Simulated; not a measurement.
# C₄H₄F₄: one molecule under many settings, part 2 of 2

Gaussian basis; the settings change from run to run.

## Step 7: PBEsol/aug-pcseg-2

Options: multiplicity 3, restricted open-shell orbitals, D3(BJ) dispersion.

The input, in.yaml:

```yaml
crystal:
  periodic: [false, false, false]
  atoms:
    - {symbol: F, position_ang: [1.394518, 0.132687, -1.535116]}
    - {symbol: C, position_ang: [1.080362, 0.048428, -0.205024]}
    - {symbol: C, position_ang: [0.102969, -1.102192, 0.084993]}
    - {symbol: C, position_ang: [-1.063377, -0.113082, -0.051796]}
    - {symbol: F, position_ang: [-2.085012, -0.214534, 0.837596]}
    - {symbol: C, position_ang: [-0.056133, 1.023961, 0.166168]}
    - {symbol: F, position_ang: [0.034622, 1.370814, 1.466501]}
    - {symbol: F, position_ang: [-0.191268, 2.136488, -0.562108]}
    - {symbol: H, position_ang: [1.990823, 0.125231, 0.389891]}
    - {symbol: H, position_ang: [0.199497, -1.448867, 1.114580]}
    - {symbol: H, position_ang: [0.136371, -1.942693, -0.604777]}
    - {symbol: H, position_ang: [-1.466374, -0.071340, -1.066909]}
basis:
  gaussian: {orbitals: aug-pcseg-2}
magnetization: {spin_polarized: false, initial_magnetization: 2}
hamiltonian: {xc: {name: PBEsol}, dispersion: d3bj}
output: {forces: true}
```

Run with:

```console
$ dft run in.yaml --threads 4 --pin off --events-out ev --progress --plain --max-ram 11315MiB
```

What it wrote, cut to the lines that bear on the results:

```text
Functional definition: PBEsol
  name "PBEsol"
  cite "Perdew et al., Phys. Rev. Lett. 100, 136406 (2008) doi:10.1103/PhysRevLett.100.136406"
  cite "Perdew, Burke & Ernzerhof, Phys. Rev. Lett. 77, 3865 (1996) doi:10.1103/PhysRevLett.77.3865"
  parent pbesol
[...]
1840 factors; their error is unknown
[...]
mean field -15014.77516895 eV, -551.7828100787 hartree, gradient 2.4e-5 eV, S^2 2.000000; 10 other end points of the search recorded, 0 dependent functions left out
[...]
reference -15014.77525517 eV, -551.7828132474 hartree; 33, 31 occupied and 427, 429 virtual orbitals, 1840 factors
Total energy: -15014.86090933 eV, -551.7859609796 hartree
Atom 0 at     1.394518     0.132687    -1.535116 Å, force     0.797653     0.181093    -1.186736 eV/Å
Atom 1 at     1.080362     0.048428    -0.205024 Å, force    -2.976986    -2.008769     0.752431 eV/Å
Atom 2 at     0.102969    -1.102192     0.084993 Å, force     0.092872     1.037561    -0.317459 eV/Å
Atom 3 at    -1.063377    -0.113082    -0.051796 Å, force     2.731701    -1.474967    -0.488885 eV/Å
Atom 4 at    -2.085012    -0.214534     0.837596 Å, force    -0.923829     0.001864     0.833044 eV/Å
Atom 5 at    -0.056133     1.023961     0.166168 Å, force     0.004178     0.135961    -1.352534 eV/Å
Atom 6 at     0.034622     1.370814     1.466501 Å, force     0.033873     1.552588     1.761111 eV/Å
Atom 7 at    -0.191268     2.136488    -0.562108 Å, force    -0.068497     0.970946     0.204718 eV/Å
Atom 8 at     1.990823     0.125231     0.389891 Å, force     1.044887     0.511475     0.412816 eV/Å
Atom 9 at     0.199497    -1.448867     1.114580 Å, force     0.180967    -0.592341     0.618468 eV/Å
Atom 10 at     0.136371    -1.942693    -0.604777 Å, force    -0.199543    -0.634105    -0.438433 eV/Å
Atom 11 at    -1.466374    -0.071340    -1.066909 Å, force    -0.717275     0.318692    -0.798542 eV/Å
Dipole moment:     0.104539    -0.118255     0.045677 e Å
```

It took 57 s on 4 threads of Intel Xeon Platinum 8375C at 2.90GHz, shared host; peak memory 3.3 GiB.

Largest force 3.669 eV/Å, dipole 0.79 D.

## Step 8: B97/ANO-RCC-VTZP

Options: unrestricted orbitals, atoms shaken by 0.15 Å, high accuracy.

The input, in.yaml:

```yaml
crystal:
  periodic: [false, false, false]
  atoms:
    - {symbol: F, position_ang: [1.649174, 0.273207, -1.700335]}
    - {symbol: C, position_ang: [0.997961, -0.064625, -0.451958]}
    - {symbol: C, position_ang: [-0.002999, -1.007273, -0.231474]}
    - {symbol: C, position_ang: [-0.998342, -0.136781, -0.126738]}
    - {symbol: F, position_ang: [-2.128075, -0.046025, 0.649509]}
    - {symbol: C, position_ang: [-0.056857, 1.075000, 0.507265]}
    - {symbol: F, position_ang: [-0.288082, 1.557468, 1.429669]}
    - {symbol: F, position_ang: [0.230158, 2.277725, -0.512540]}
    - {symbol: H, position_ang: [1.984846, 0.238873, 0.634888]}
    - {symbol: H, position_ang: [0.195086, -1.539290, 1.293018]}
    - {symbol: H, position_ang: [0.276843, -1.775139, -0.791090]}
    - {symbol: H, position_ang: [-1.434433, 0.151593, -1.081435]}
basis:
  gaussian: {orbitals: ANO-RCC-VTZP}
magnetization: {spin_polarized: true, initial_magnetization: 0}
hamiltonian: {xc: {name: B97}}
accuracy: high
output: {forces: true}
```

Launched as before.

What it wrote, cut to the lines that bear on the results:

```text
Functional definition: B97
  name "B97"
  cite "Becke, J. Chem. Phys. 107, 8554 (1997) doi:10.1063/1.475007"
[...]
      + integral(e_c_pw_opposite_spin*poly(b97_u_opposite, cos0, cos1, cos2))
5821 factors; integrals over basis functions are off by at most 3.1e-9 eV
[...]
mean field -15081.97021293 eV, -554.2521823984 hartree, gradient 1.7e-8 eV, S^2 0.000000; 1 other end points of the search recorded, 0 dependent functions left out
[...]
reference -15081.97021733 eV, -554.2521825603 hartree; 32, 32 occupied and 264, 264 virtual orbitals, 5821 factors
Total energy: -15081.97021733 eV, -554.2521825603 hartree
Relativity: scalar
Atom 0 at     1.649174     0.273207    -1.700335 Å, force    -2.141625    -1.101898     2.692819 eV/Å
Atom 1 at     0.997961    -0.064625    -0.451958 Å, force     8.938493     6.634401     5.137876 eV/Å
Atom 2 at    -0.002999    -1.007273    -0.231474 Å, force     3.826201    -5.278255     5.729854 eV/Å
Atom 3 at    -0.998342    -0.136781    -0.126738 Å, force    -6.441486     8.116789     0.794724 eV/Å
Atom 4 at    -2.128075    -0.046025     0.649509 Å, force    -1.290369    -2.246487     1.182068 eV/Å
Atom 5 at    -0.056857     1.075000     0.507265 Å, force     4.264603    -9.395412   -26.742269 eV/Å
Atom 6 at    -0.288082     1.557468     1.429669 Å, force    -3.574613     9.059016    20.302036 eV/Å
Atom 7 at     0.230158     2.277725    -0.512540 Å, force    -1.258522    -1.189028     1.244940 eV/Å
Atom 8 at     1.984846     0.238873     0.634888 Å, force    -1.818332    -1.933061    -3.559600 eV/Å
Atom 9 at     0.195086    -1.539290     1.293018 Å, force    -0.370200     1.009366    -3.569491 eV/Å
Atom 10 at     0.276843    -1.775139    -0.791090 Å, force    -0.721741    -4.207332    -2.543859 eV/Å
Atom 11 at    -1.434433     0.151593    -1.081435 Å, force     0.587591     0.531901    -0.669099 eV/Å
Dipole moment:    -0.069463    -0.564146     0.352690 e Å
```

Wall time 5.5 min (4 threads of Intel Xeon Platinum 8375C at 2.90GHz, shared host); peak memory 4.8 GiB.

Largest force 28.664 eV/Å, dipole 3.21 D, ⟨S²⟩ 0.000.

## Step 9: B2PLYP/def2-mTZVPP

Set apart from the defaults: atoms shaken by 0.15 Å.

The input, in.yaml:

```yaml
crystal:
  periodic: [false, false, false]
  atoms:
    - {symbol: F, position_ang: [1.196462, 0.163126, -1.726692]}
    - {symbol: C, position_ang: [1.061318, 0.127418, -0.370445]}
    - {symbol: C, position_ang: [0.221115, -1.139892, 0.124293]}
    - {symbol: C, position_ang: [-1.299271, -0.292161, 0.279589]}
    - {symbol: F, position_ang: [-2.020287, -0.342070, 0.828322]}
    - {symbol: C, position_ang: [-0.121666, 1.055359, 0.141730]}
    - {symbol: F, position_ang: [0.005216, 1.366263, 1.560595]}
    - {symbol: F, position_ang: [-0.115615, 2.235471, -0.454852]}
    - {symbol: H, position_ang: [1.762302, 0.311686, 0.552292]}
    - {symbol: H, position_ang: [0.076697, -1.701644, 1.144590]}
    - {symbol: H, position_ang: [0.185246, -1.978004, -0.693400]}
    - {symbol: H, position_ang: [-1.456398, -0.216834, -0.860389]}
basis:
  gaussian: {orbitals: def2-mTZVPP}
hamiltonian: {xc: {name: B2PLYP}}
```

Same command.

What it wrote, cut to the lines that bear on the results:

```text
Functional definition: B2PLYP
  name "B2PLYP"
  cite "Grimme, J. Chem. Phys. 124, 034108 (2006) doi:10.1063/1.2148954"
  cite "Becke, Phys. Rev. A 38, 3098 (1988) doi:10.1103/PhysRevA.38.3098"
  cite "Lee, Yang & Parr, Phys. Rev. B 37, 785 (1988) doi:10.1103/PhysRevB.37.785"
[...]
1725 factors; integrals over basis functions are off by at most 1.6e-3 eV
[...]
mean field -15047.51251261 eV, -552.9858852683 hartree, gradient 8.6e-6 eV, S^2 0.000000; 0 other end points of the search recorded, 0 dependent functions left out
8 core orbitals not correlated: weight in the atoms' cores, before any rotation towards them, 1.000 or more for the frozen orbitals, at most 0.000 for the correlated occupied ones
reference -15047.51265610 eV, -552.9858905413 hartree; 24, 24 occupied and 160, 160 virtual orbitals, 1725 factors
second order -46.45657976 eV of doubles, -0.00000000 eV of singles
Total energy: -15060.05593264 eV, -553.4468474518 hartree
```

It took 4 s on 4 threads of Intel Xeon Platinum 8375C at 2.90GHz, shared host; peak memory 0.57 GiB.

## Step 10: wPBEh/def2-TZVPD

This run has multiplicity 3, restricted open-shell orbitals, atoms shaken by 0.03 Å.

The input, in.yaml:

```yaml
crystal:
  periodic: [false, false, false]
  atoms:
    - {symbol: F, position_ang: [1.404209, 0.135498, -1.539433]}
    - {symbol: C, position_ang: [1.074360, 0.037480, -0.211791]}
    - {symbol: C, position_ang: [0.113863, -1.124661, 0.103209]}
    - {symbol: C, position_ang: [-1.098948, -0.118340, -0.053268]}
    - {symbol: F, position_ang: [-2.078468, -0.234747, 0.809923]}
    - {symbol: C, position_ang: [0.000277, 1.026746, 0.176936]}
    - {symbol: F, position_ang: [0.025845, 1.320638, 1.469354]}
    - {symbol: F, position_ang: [-0.141327, 2.123139, -0.535532]}
    - {symbol: H, position_ang: [1.996587, 0.132398, 0.422043]}
    - {symbol: H, position_ang: [0.134960, -1.484055, 1.072103]}
    - {symbol: H, position_ang: [0.134344, -1.930963, -0.575473]}
    - {symbol: H, position_ang: [-1.445970, -0.076482, -1.046987]}
basis:
  gaussian: {orbitals: def2-TZVPD}
magnetization: {spin_polarized: false, initial_magnetization: 2}
hamiltonian: {xc: {name: wPBEh}}
output: {forces: true}
```

The command is unchanged.

What it wrote, cut to the lines that bear on the results:

```text
Functional definition: wPBEh
  name "wPBEh"
  cite "Heyd, Scuseria & Ernzerhof, J. Chem. Phys. 118, 8207 (2003) doi:10.1063/1.1564060"
  cite "Krukau, Vydrov, Izmaylov & Scuseria, J. Chem. Phys. 125, 224106 (2006) doi:10.1063/1.2404663"
  cite "Heyd & Scuseria, J. Chem. Phys. 120, 7274 (2004) doi:10.1063/1.1668634"
  cite "Ernzerhof & Perdew, J. Chem. Phys. 109, 3313 (1998) doi:10.1063/1.476928"
  cite "Perdew, Burke & Ernzerhof, Phys. Rev. Lett. 77, 3865 (1996) doi:10.1103/PhysRevLett.77.3865"
  parent pbe
[...]
1688 factors; their error is unknown
156 factors; integrals over basis functions are off by at most 3.0e-6 eV
[...]
mean field -15064.63876548 eV, -553.6152634524 hartree, gradient 6.7e-6 eV, S^2 2.000000; 12 other end points of the search recorded, 0 dependent functions left out
[...]
Atom 2 at     0.113863    -1.124661     0.103209 Å, force    -1.108833     3.018066    -1.408099 eV/Å
Atom 3 at    -1.098948    -0.118340    -0.053268 Å, force     4.041841    -3.343146    -0.152200 eV/Å
Atom 4 at    -2.078468    -0.234747     0.809923 Å, force    -1.343275     0.187538     1.300905 eV/Å
Atom 5 at     0.000277     1.026746     0.176936 Å, force     1.019568    -0.039472    -1.689390 eV/Å
Atom 6 at     0.025845     1.320638     1.469354 Å, force    -0.260146     1.699752     1.867814 eV/Å
Atom 7 at    -0.141327     2.123139    -0.535532 Å, force    -0.281568     1.091096     0.362359 eV/Å
Atom 8 at     1.996587     0.132398     0.422043 Å, force     0.243411     0.252502    -0.359691 eV/Å
Atom 9 at     0.134960    -1.484055     1.072103 Å, force     0.541322    -1.031420     2.316774 eV/Å
Atom 10 at     0.134344    -1.930963    -0.575473 Å, force    -0.239394    -1.255128    -1.220530 eV/Å
Atom 11 at    -1.445970    -0.076482    -1.046987 Å, force    -0.941668     0.836518    -1.677711 eV/Å
Dipole moment:    -0.047076    -0.149204     0.107245 e Å
```

It took 48 s on 4 threads of Intel Xeon Platinum 8375C at 2.90GHz, shared host; peak memory 2 GiB.

Largest force 5.248 eV/Å, dipole 0.91 D.

## Step 11: The runs in one table

```csv
level,charge,multiplicity,geometry,functions,energy (eV),time
B3LYP/cc-pVTZ,0,1,scaled,296,-15072.883,17 s
wB97/STO-3G,0,1,"relaxed, point charge",44,-14870.208,4.4 s
PBE0/pcseg-2,0,1,relaxed,296,-15070.687,6 s
B3LYP5/def2-mTZVP,0,1,"relaxed, point charge",164,-15079.138,6 s
B97M-V/ANO-RCC-VTZP,1,2,relaxed,296,-15070.463,43 s
PBEsol/aug-pcseg-2,0,3,relaxed,460,-15014.861,57 s
B97/ANO-RCC-VTZP,0,1,shaken,296,-15081.970,5.5 min
B2PLYP/def2-mTZVPP,0,1,shaken,192,-15060.056,4 s
wPBEh/def2-TZVPD,0,3,shaken,344,-15064.639,48 s
```

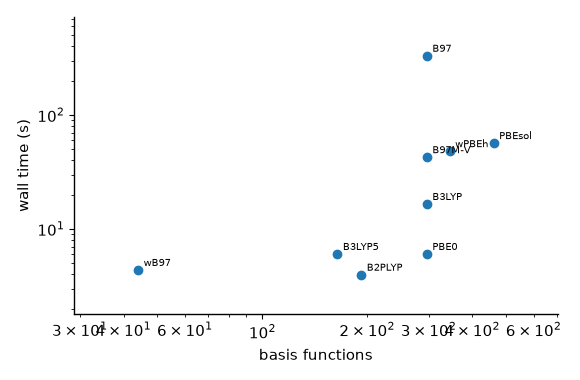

Wall time against the number of basis functions (shared host).

## Step 12: What came out

The summary covers parts 1 to 2.

| quantity | value |
| --- | --- |
| runs | 9 |
| quickest | B2PLYP/def2-mTZVPP, 4 s |
| slowest | B97/ANO-RCC-VTZP, 5.5 min |

The runs differ in state or geometry as well as level, so their energies can't be set against each other. B97/ANO-RCC-VTZP took 83 times as long as B2PLYP/def2-mTZVPP. The jobs differ in tasks and options as well as level. At the PBE0-D4/def2-TZVP geometry and in the same state, runs without warnings or point charges leave forces up to 0.06 eV/Å (PBE0/pcseg-2), against 28.7 eV/Å where the atoms were moved.
